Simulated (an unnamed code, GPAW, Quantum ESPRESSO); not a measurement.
# Bands by layer and vacuum level of the (100) face of CsCl-type TiAl (6-atom slab), part 3 of 7

Wanted: the bands by layer, the work function or ionisation potential, and valence spectra of the (100) face of CsCl-type TiAl (6-atom slab).

unnamed code, Quantum ESPRESSO 7.5 and GPAW 26.7.0; DFT, LDA, plane-wave PAW, default files, scalar-relativistic (the session's first sound run).

So far, work function, upper face (eV): step 3 (relaxing the atoms) 4.16.

## (4) Layer-resolved bands, DOS and potential

The main run: bands along the zone's path, each state's share in the top and middle regions, the DOS and the planar potential.

input.yaml

```yaml
crystal:
  lattice:
    - [3.179064, 0.0, 0.0]
    - [0.0, 3.179064, 0.0]
    - [0.0, 0.0, 21.94766]
  atoms:
    - { symbol: Ti, position: [1.0, 1.0, 0.6670857556] }
    - { symbol: Al, position: [0.5, 0.5, 0.6016648254] }
    - { symbol: Ti, position: [1.0, 1.0, 0.5329837069] }
    - { symbol: Al, position: [0.5, 0.5, 0.463788121] }
    - { symbol: Ti, position: [1.0, 1.0, 0.391364364] }
    - { symbol: Al, position: [0.5, 0.5, 0.318940607] }
kpoints:
  mp_grid: { grid: [12, 12, 1] }
scf:
  occupations: { method: fermi_dirac, width: 0.05 }
  n_extra_bands: 8
hamiltonian:
  xc: lda
  pseudopotentials: { kind: paw }
output:
  forces: true
  write_potential: true
  volumetric_format: []
  efg: { contact_densities: true }
  dos:
    projected: true
    de: 0.05
    e_range: [-30, 12]
    method: { smearing: { sigma: 0.15, scheme: gaussian } }
  eigenstates:
    kpoints:
      - [0.5, 0.5, 0.0]
      - [0.475, 0.475, 0.0]
      - [0.45, 0.45, 0.0]
      - [0.425, 0.425, 0.0]
      - [0.4, 0.4, 0.0]
      - [0.375, 0.375, 0.0]
      # [... 40 more points ...]
      - [0.5, 0.42857143, 0.0]
      - [0.5, 0.46428571, 0.0]
    e_range: [-8.0, 4.0]
    unfold:
      supercell_matrix: [[1, 0, 0], [0, 1, 0], [0, 0, 1]]
      layers:
        axis: 3
        edges: [0.136689, 0.427576, 0.427676, 0.567224, 0.567324, 0.849337]
efield:
  axis: 3
  dipole_correction: true
```

Launch:

```console
$ dft run input.yaml --threads 8 --pin off --max-ram 14336MiB --backend cpu --events-out ev --progress --plain --runs-dir out
```

Numbers of over 12 decimals in the logs are rounded to 6 here.

Log:

```text
[...]
Crystal: 6 atoms, lattice volume = 221.813 Å³
Basis set: ecut = 420 eV, 4377 PW (Γ)
Bands: 31, of which v1, the nominal top of the filled ones, is band 23 counted from 1 (22 counted from 0)
Symmetry: 8 space group operations
[...]
k-points: 28 of 144
[...]
SCF iter   1: F=—  HF=-8888.636704 eV  |F-HF|=—  |Δ(HF+E_count)|=         —  Δρ=6.65e-3  dr2=2.90e-1  ethr=1.77e-3  p=0.008 e·Å  D=6.23e-3 V/Å  ΔV_dip=-0.14 eV  dr2_dipole=1.94e-2  V_vac-E_F(+/−)=3.72/3.84 eV  ⟨swp⟩=8.5  Hψ=4323  notcnv=0
[...]
SCF iter  10: F=-8888.600520 eV  HF=-8888.600520 eV  |F-HF|=1.86e-8  |Δ(HF+E_count)|=   1.89e-8  Δρ=1.56e-6  dr2=1.93e-8  ethr=2.22e-10  p=-0.041 e·Å  D=-3.38e-2 V/Å  ΔV_dip=0.74 eV  dr2_dipole=5.17e-9  V_vac-E_F(+/−)=4.16/3.42 eV  ⟨swp⟩=12.1  Hψ=6159  notcnv=0
[...]
SCF 1 converged in 10 iterations: F = -8888.600520 eV  dr2 = 1.93e-8
[...]
efield: sawtooth ramp at fractional position 0.9430 (kept from the solve that this one continues, or follows in the run), width 0.1000; the density the first Hamiltonian is built on has a dipole p = -0.041 e·Å; the dipole correction subtracts the counter field D = -3.38e-2 V/Å, which shifts the + side's vacuum level by +0.74 eV against the − side's; the planar-averaged density in the ramp window peaks in size at 2.1e-5 e/Å³
[...]
SCF converged after 10 iterations
Free energy (F): -8888.600520 eV
[...]
Internal energy: -8888.537844 eV  (E = F + TS)
E sigma→0 (E₀):  -8888.569182 eV
Entropy (-TS):   -0.062676 eV (-10.446 meV/atom)
Fermi energy:    2.805053 eV
Dipole field:    D = -0.033692 V/Å  (p = -0.041300 e·Å, saw-weighted, corrected)
Work function:   Φ+ = 4.1602 eV   Φ− = 3.4211 eV
[...]
--- Forces (eV/Å), atoms counted from 1 ---
  atom   1  Ti     0.00000000     0.00000000     0.00386559
  atom   2  Al    -0.00000000    -0.00000000    -0.00968873
  atom   3  Ti    -0.00000000    -0.00000000    -0.00418547
  atom   4  Al    -0.00000000     0.00000000    -0.18096400
  atom   5  Ti    -0.00000000     0.00000000    -0.61276011
  atom   6  Al     0.00000000     0.00000000     0.80357010
  max |Σ_I F_I| component: 1.63e-4 eV/Å
[...]
atom   1  Ti V_zz =    +3.203758   η = 0.0000   by run symmetry: allowed
            electrostatic potential = -2520.310726 V   contact ρ = 56419.929089 e/Å³
  atom   2  Al V_zz =    -0.695488   η = 0.0000   by run symmetry: allowed
            electrostatic potential = -1224.814989 V   contact ρ = 9986.869765 e/Å³
  atom   3  Ti V_zz =    -0.955526   η = 0.0000   by run symmetry: allowed
            electrostatic potential = -2520.839973 V   contact ρ = 56419.657265 e/Å³
  atom   4  Al V_zz =    -0.147392   η = 0.0000   by run symmetry: allowed
            electrostatic potential = -1224.416109 V   contact ρ = 9985.817537 e/Å³
  atom   5  Ti V_zz =    +2.318342   η = 0.0000   by run symmetry: allowed
            electrostatic potential = -2520.501565 V   contact ρ = 56418.332099 e/Å³
  atom   6  Al V_zz =    +3.237645   η = 0.0000   by run symmetry: allowed
            electrostatic potential = -1223.225915 V   contact ρ = 9988.651706 e/Å³
--- Band table (eV; the first three rows and the last of 28) ---
  k-point 0: bands = [... 19 lower, 1.8436, 2.2664, 2.8614, 3.0168, 3.0168, 3.4388, 3.6086, 3.6086, ... 4 higher]
  k-point 1: bands = [... 19 lower, 1.8183, 2.2862, 2.7415, 2.9882, 3.0451, 3.4063, 3.6213, 3.7051, ... 4 higher]
  k-point 2: bands = [... 19 lower, 1.7032, 2.2599, 2.6288, 2.8068, 3.1239, 3.4933, 3.6347, 3.8124, ... 4 higher]
  k-point 27: bands = [... 19 lower, 1.2631, 1.2631, 1.7493, 3.0195, 3.1687, 3.7709, 3.7709, 4.5647, ... 4 higher]
```

Wall time 6 s (8 threads of AMD EPYC 7B13 (Zen 3), shared host); peak memory 0.87 GiB.

Numbers from this step:

```yaml
free_energy: -8888.6005 eV
energy_at_zero_smearing: -8888.5692 eV
smearing_term_ts: 0.06268 eV
fermi_energy: 2.805 eV
share_of_occupied_states_in_no_projected_shell: 0.0145 of the occupied states in the window
dos_at_the_fermi_level: 7.785 states/eV/cell
work_function_upper_face: 4.161 eV
work_function_lower_face: 3.42 eV
```

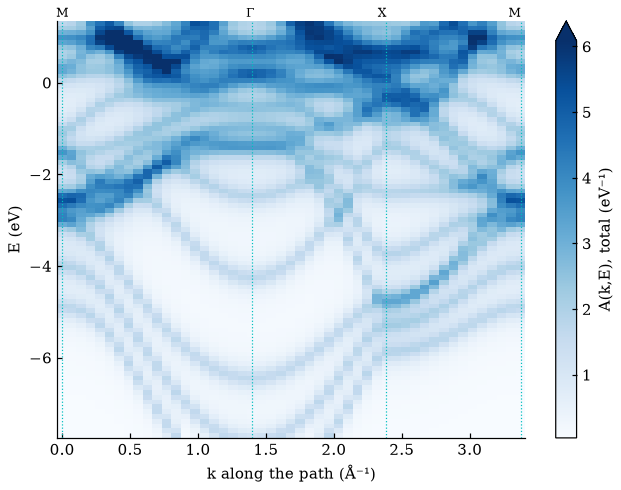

A(k,E), total over k along the path and E. Zero: Fermi level.

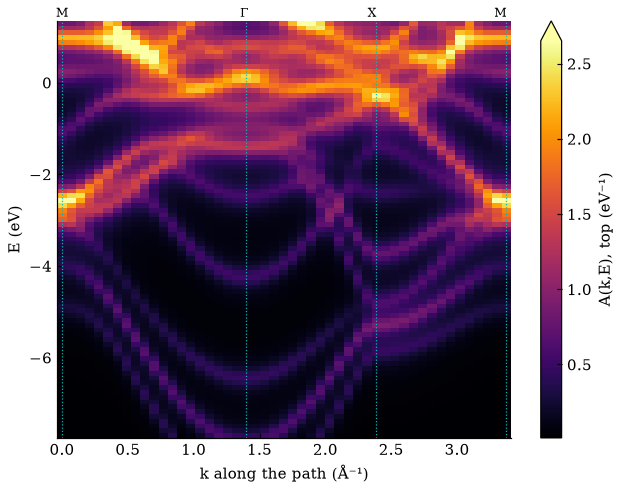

A(k,E), top over k along the path and E. Zero: Fermi level.

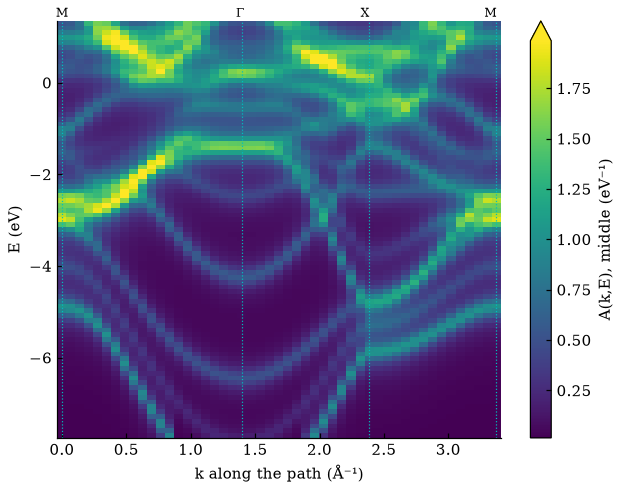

A(k,E), middle over k along the path and E. Zero: Fermi level.

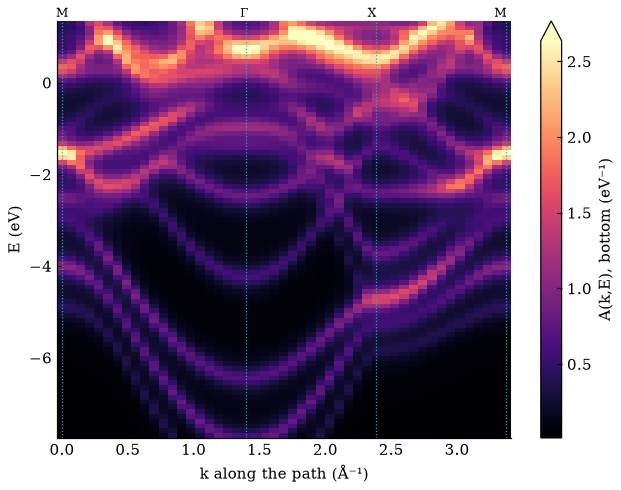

A(k,E), bottom over k along the path and E. Zero: Fermi level.

Peaks of A(k,E) at the labelled points: for each region the eleven nearest the zero at most, each over 6 % of that point's highest, and the highest may be left out; weight and spread sum the levels within three half widths or 0.3 eV, so near peaks share levels. Peaks of the spectral function, the first 40 of 96 rows:

```tsv
point	weight on	E (eV)	A (1/eV)	weight near the peak	rms spread of levels (eV)
M	total	-4.9	1.767	1	0
M	total	-4	1.919	1	0
M	total	-2.94	4.329	5	0.21
M	total	-2.56	5.244	5	0.21
M	total	-1.54	3.752	3	0.229
M	total	-1.08	2.333	3	0.229
M	total	0.3	3.27	2	0.075
M	total	0.96	3.803	3	0.284
M	top	-4.9	0.29	0.149	0
M	top	-4	0.396	0.176	0
M	top	-2.58	2.637	2.368	0.193
M	top	-1.06	0.65	0.358	0.118
M	top	0.22	0.996	0.509	0.037
M	top	0.96	2.236	1.335	0.093
M	middle	-4.9	1.028	0.614	0
M	middle	-4	0.487	0.216	0
M	middle	-2.96	1.925	1.951	0.221
M	middle	-2.56	1.759	1.951	0.221
M	middle	-1.52	0.614	0.739	0.228
M	middle	-1.06	0.927	0.739	0.228
M	middle	0.32	0.58	0.311	0.075
M	middle	0.96	1.041	0.71	0.251
M	bottom	-4.9	0.447	0.237	0
M	bottom	-4	1.035	0.608	0
M	bottom	-2.94	0.616	0.678	0.217
M	bottom	-2.52	0.886	0.678	0.217
M	bottom	-1.54	2.873	1.901	0.137
M	bottom	0.34	1.792	1.179	0.069
Γ	total	-6.46	1.658	1	0
Γ	total	-4.24	1.679	1	0
Γ	total	-2.48	1.826	1	0
Γ	total	-1.38	3.727	3	0.204
Γ	total	-0.98	2.736	4	0.355
Γ	total	-0.54	2.608	3	0.417
Γ	total	0.18	5.142	4	0.215
Γ	total	0.76	5.02	5	0.269
Γ	top	-6.46	0.469	0.279	0
Γ	top	-4.24	0.513	0.303	0
Γ	top	-2.48	0.563	0.298	0
Γ	top	-1.4	1.356	1.049	0.204
```

The DOS has structure finer than the step of the table below, so its rows give means over 1 eV, whole bins alone (the curve runs from -10.8 to 1.02 eV). Peaks (eV: height): total -2.3: 6.11, 0.7: 12.6; Ti 3d 0.7: 9.78; Al 3p -2.3: 2.78, 0.7: 1.73; Al 3s -7.0: 0.434, -5.7: 1.04, -2.3: 0.298, 0.7: 0.435; Ti 4s -7.3: 0.367, -6.4: 0.330, -2.3: 0.322, -0.2: 0.503.

* holds the states left over by the projection beside any projected weight of its own. The DOS by E, zero at the Fermi level; means over each step; values in states/eV/cell:

```tsv
E (eV)	total	Ti 3d	Al 3p	Al 3s	Ti 4s	Ti 4p*
-10	0	0	0	0	0	0
-9	0.174	4.9e-4	0.0131	0.0554	0.104	0.00122
-8	0.575	0.00741	0.0918	0.203	0.265	0.00768
-7	0.952	0.0398	0.222	0.377	0.294	0.0185
-6	1.83	0.204	0.434	0.914	0.233	0.0437
-5	1.81	0.482	0.436	0.775	0.0895	0.0300
-4	1.45	0.397	0.565	0.312	0.160	0.0191
-3	2.47	0.818	1.21	0.156	0.244	0.0456
-2	4.67	2.13	2.06	0.177	0.188	0.104
-1	4.15	2.79	1.02	0.0664	0.146	0.130
0	7.20	5.83	0.665	0.111	0.397	0.200
```

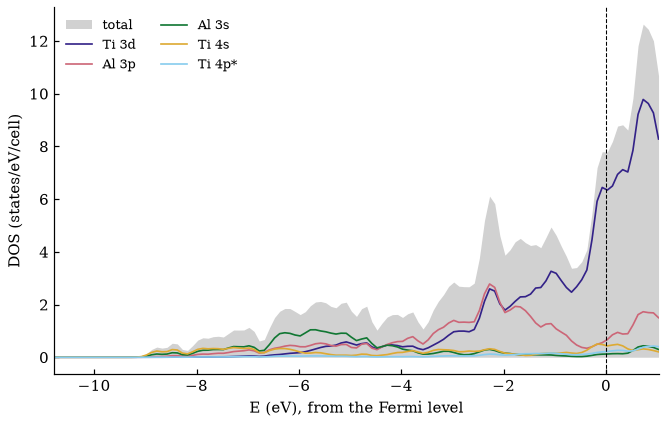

DOS, plotted against E.

This run's widths, added to any smearing of the DOS itself: Gaussian 0.15 eV, Lorentzian 0.05 eV plus 0.05 an eV of depth. Table of intensity by binding energy, zero at the Fermi level; values in % of the maximum within 13 eV:

```tsv
binding energy (eV)	21.2 eV	100 eV	1486.7 eV	9251.7 eV
0	57.6	57.4	57.4	37.2
2	33.1	30.9	51.9	43.6
4	7.41	6.99	30.9	52.0
6	4.22	4.60	50.4	97.5
8	0.645	0.845	18.2	43.9
10	0.0989	0.107	1.24	2.80
```

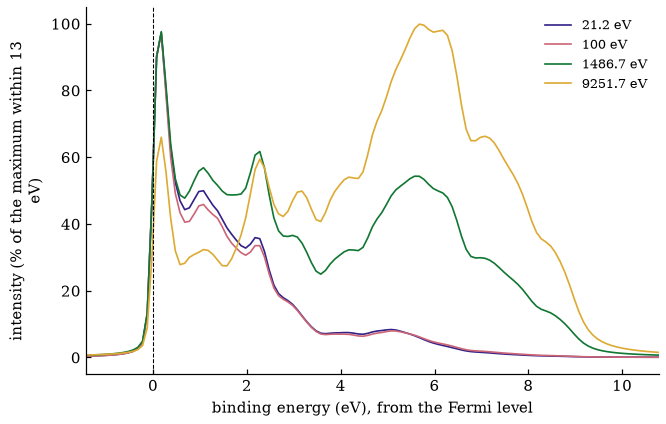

Intensity, plotted against binding energy.

Maxima picked by a test of local sharpness, so broad peaks and shoulders can be missing; peaks within 0.45 eV of a curve's cut are left out. Valence peaks, by row:

```tsv
photon energy (eV)	binding energy (eV)	height (% of the maximum within 13 eV)	main shell	its share (%)
21.2	5.1	8.371	Ti 3d	88.99
21.2	2.2	36.25	Ti 3d	96.43
21.2	1.05	50.28	Ti 3d	98.64
21.2	0.15	100	Ti 3d	99.36
100	5.1	7.989	Ti 3d	79.6
100	2.25	33.94	Ti 3d	91.02
100	1.05	46.09	Ti 3d	96.64
100	0.15	100	Ti 3d	98.73
1487	5.6	54.42	Al 3s	77.14
1487	3	36.6	Ti 3d	32.09
1487	2.25	62.25	Ti 3d	45.29
1487	1.05	56.98	Ti 3d	70.07
1487	0.15	100	Ti 3d	74.99
9252	7.05	66.32	Al 3s	52.82
9252	6.15	98.1	Al 3s	71.8
9252	5.7	100	Al 3s	80.19
9252	4.2	54.07	Al 3s	69.25
9252	3.15	50.07	Ti 4s	55.41
9252	2.3	59.44	Ti 4s	49.23
9252	1.1	32.44	Ti 4s	52.88
9252	0.15	67.1	Ti 4s	72.35
```

From the Fermi level. The planar mean, electrostatic potential by z:

```tsv
z (Å)	planar mean, electrostatic potential (eV)
0	3.74
2	3.42
4	3.40
6	0.584
8	-6.27
10	-4.48
12	-8.44
14	-7.03
16	2.17
18	4.13
20	4.16
```

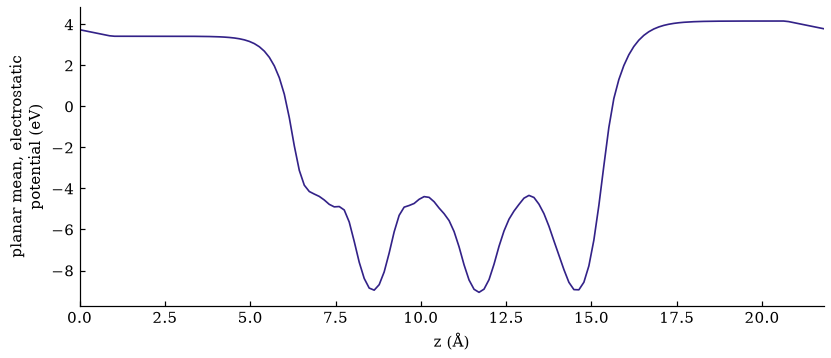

Planar mean, electrostatic potential, plotted against z.

Shapes are the site's partial DOS without matrix elements, which overweights lines from ligand s bands. Table of intensity by emission energy less the core level's binding energy, zero at the Fermi level; read off at these points; values in % of the unpolarised maximum:

```tsv
emission energy less the core level's binding energy (eV)	Ti L-alpha	Al K-beta	Al K-beta, E along x	Al K-beta, E along y	Al K-beta, E along z	Al L2,3
-10.0	0.230	1.09	1.13	1.13	1.01	1.41
-9.0	0.348	2.38	2.41	2.41	2.31	7.22
-8.0	0.694	6.41	6.69	6.69	5.85	22.3
-7.0	1.79	13.1	14.0	14.0	11.4	42.9
-6.0	5.48	21.8	23.5	23.5	18.6	90.7
-5.0	11.9	25.2	27.5	27.5	20.7	83.6
-4.0	11.8	35.0	35.4	35.4	34.0	38.9
-3.0	22.9	65.3	70.8	70.8	54.2	21.2
-2.3	47.6	98.0	98.8	98.8	96.4	27.7
-2.2	50.0	99.6	99.5	99.5	99.9	26.7
-2.0	50.5	96.3	93.5	93.5	102	20.2
-1.0	71.7	57.4	56.8	56.8	58.5	8.93
-0.2	98.5	24.6	21.3	21.3	30.1	10.4
0.0	69.0	18.1	15.4	15.4	21.6	6.95
1.0	2.92	3.39	3.25	3.25	3.60	0.389
```

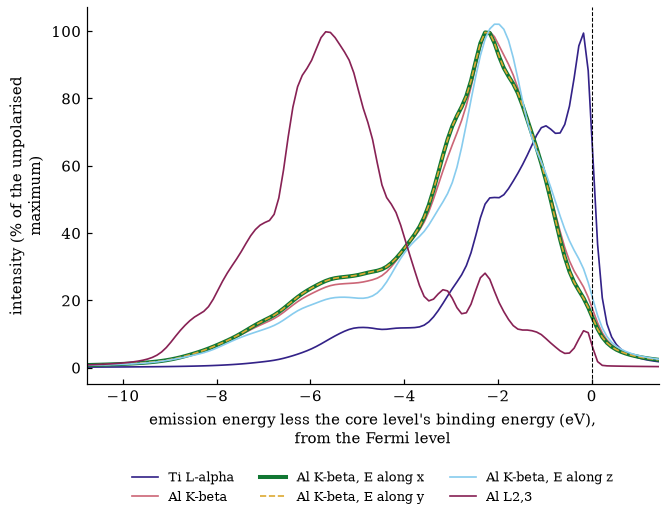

Intensity, plotted against emission energy less the core level's binding energy.

Window up to 1.0 eV. Shell moments, by row:

```tsv
element	shell	occupied states an atom	centre of occupied part (eV)	rms width of occupied part (eV)	centre up to the window's top (eV)	rms width up to the window's top (eV)
Ti	4s	0.6375	-4.651	2.761	-3.834	3.151
Ti	4p*	0.1593	-2.47	2.13	-1.207	2.237
Ti	3d	3.086	-1.669	1.505	-0.585	1.573
Al	3s	1.025	-5.304	1.714	-4.805	2.329
Al	3p	2.092	-2.918	1.787	-2.29	2.114
```

Shapes are the site's partial DOS without matrix elements, which overweights lines from ligand s bands. Emission peaks, by row:

```tsv
line	energy (eV)	height (%)
Ti L-alpha	-4.9	11.97
Ti L-alpha	-1	71.97
Ti L-alpha	-0.2	100
Al K-beta	-2.2	100
Al K-beta, E along x	-2.25	100
Al K-beta, E along y	-2.25	100
Al K-beta, E along z	-2.05	102.2
Al L2,3	-5.65	100
Al L2,3	-3.15	23.33
Al L2,3	-2.3	28.16
Al L2,3	-0.15	11.37
```

Recipe: projected DOS times atomic cross section and asymmetry factor (unpolarised light, 54.7° from the beam), occupied states only, Fermi edge at 77 K, a Lorentzian width of 0.05 eV growing by 0.05 eV per eV of binding energy, and a resolution of 0.15 eV. Each atom is damped by exp[−depth/(λ cos θ)], θ = 0° from the normal, λ from the universal curve. Curves are cut 10 eV under the photon energy, above any shell that the free atom's threshold puts out of reach, or at the lower edge of the window: 10.8 eV at 21.2 eV, 10.8 eV at 100 eV, 10.8 eV at 1486.7 eV and 10.8 eV at 9251.7 eV. A star in tables and legends marks shells that hold the states left over by the projection (1.5 % of the filled ones), a stand-in for orbitals that the files don't project on. Matrix elements of the solid and inelastic losses aren't modelled, nor non-dipole terms, which matter above 3 keV.

How the area divides among the shells (%):

```tsv
shell	21.2 eV	100 eV	1486.7 eV	9251.7 eV
Ti 4s	0.6	1.0	17.3	40.3
Ti 3d	96.0	91.8	33.5	2.5
Al 3s	1.6	2.7	38.9	54.4
Al 3p	1.6	4.4	9.2	2.3
```

Regions along c: top from 12.5 to 18.6 Å, middle from 9.4 to 12.4 Å, bottom from 3.0 to 9.4 Å.

States with weight above 0.08 nearest the zero at M of the zone, within the window kept, -8.0 to 1.3 eV (levels that the program groups as degenerate share a row):

```tsv
E (eV)	weight, total	weight, top	weight, middle	weight, bottom
-4.90	1.00	0.15	0.61	0.24
-4.01	1.00	0.18	0.22	0.61
-2.98	2.00	0.75	1.01	0.24
-2.64	1.00	0.78	0.18	0.04
-2.52	2.00	0.84	0.76	0.39
-1.54	2.00	0.02	0.24	1.74
-1.06	1.00	0.34	0.50	0.17
0.21	1.00	0.48	0.15	0.37
0.36	1.00	0.03	0.16	0.81
0.97	2.00	1.30	0.55	0.15
```

States with weight above 0.08 nearest the zero at Γ of the zone, within the window kept, -8.0 to 1.3 eV (levels that the program groups as degenerate share a row):

```tsv
E (eV)	weight, total	weight, top	weight, middle	weight, bottom
-4.25	1.00	0.30	0.34	0.36
-2.48	1.00	0.30	0.22	0.48
-1.41	1.00	0.50	0.42	0.08
-1.37	1.00	0.23	0.55	0.22
-0.96	1.00	0.33	0.07	0.60
-0.54	1.00	0.51	0.37	0.12
0.06	1.00	0.98	0.01	0.01
0.21	2.00	0.60	0.97	0.43
0.63	1.00	0.00	0.05	0.94
0.80	2.00	0.78	0.19	1.03
```

States with weight above 0.08 nearest the zero at X of the zone, within the window kept, -8.0 to 1.3 eV (levels that the program groups as degenerate share a row):

```tsv
E (eV)	weight, total	weight, top	weight, middle	weight, bottom
-0.88	1.00	0.26	0.41	0.34
-0.48	1.00	0.11	0.43	0.46
-0.34	1.00	0.70	0.20	0.10
-0.26	1.00	0.68	0.11	0.21
0.11	1.00	0.62	0.19	0.19
0.12	1.00	0.14	0.62	0.24
0.42	1.00	0.17	0.17	0.67
0.57	1.00	0.07	0.13	0.80
0.73	1.00	0.32	0.46	0.22
0.76	1.00	0.75	0.21	0.04
```

The largest force component on a free atom is 0.010 eV/Å, so the atoms are at rest for these settings too. At the Fermi level the DOS is 7.79 states/eV a cell, and on the broadened curves Ti 3d holds 82 % of the total there.

[end of part 3 of 7]

[Logs are printed without paths, hosts, clocks, repeated set-up lines and the standing remarks that a program may print on its own settings, such as how far it seeks lower states.]

[Hosts, paths, dates, database ids (printed as entryN), source tags and the programs' standing remarks are cut or masked in the printed files.]

[Maps of the electrostatic potential energy from the unnamed code leave out the sawtooth potential of an applied field or a dipole correction, so their vacuum need not be flat; work functions include it.]
